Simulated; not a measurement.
# TiBr₃: crystal structure

TiBr₃, triclinic, space group P1̄ (No. 2), a = 6.504 Å, b = 6.639 Å, c = 7.419 Å, α = 64.2°, β = 64.7° and γ = 60.7°. Cell and atoms were relaxed with r²SCAN.

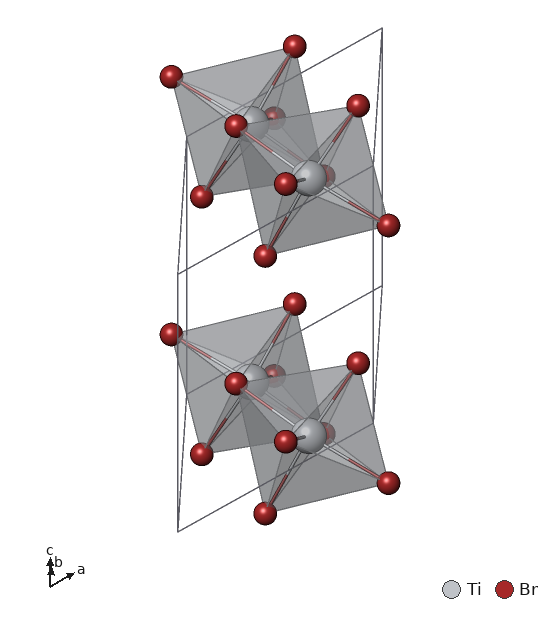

The Ti atoms sit inside the shaded polyhedra. Thin lines mark the conventional cell. Atoms beyond the cell are drawn where they complete the neighbours of those inside.

Around each Ti lie six Br, at the corners of an octahedron, four at 2.54–2.58 Å and two at 2.66 Å. The TiBr₆ octahedra share edges with one another. Each Br is bound to two Ti. The bonds drawn link the atoms into layers; none run from one layer to the next.

The conventional cell holds 2 formula units in 241.8 Å³, which makes a density of 3.95 g/cm³. The structure is taken as given: this run doesn't tell whether it is the form that the compound takes at room conditions.

Cost of the run (cell relaxation, r2SCAN, spin-polarised, TiBr3, 8 atoms, k-mesh 7×7×6, cutoff 500 eV): 10 min of wall time on 4 threads of Arm Neoverse V1, shared host.
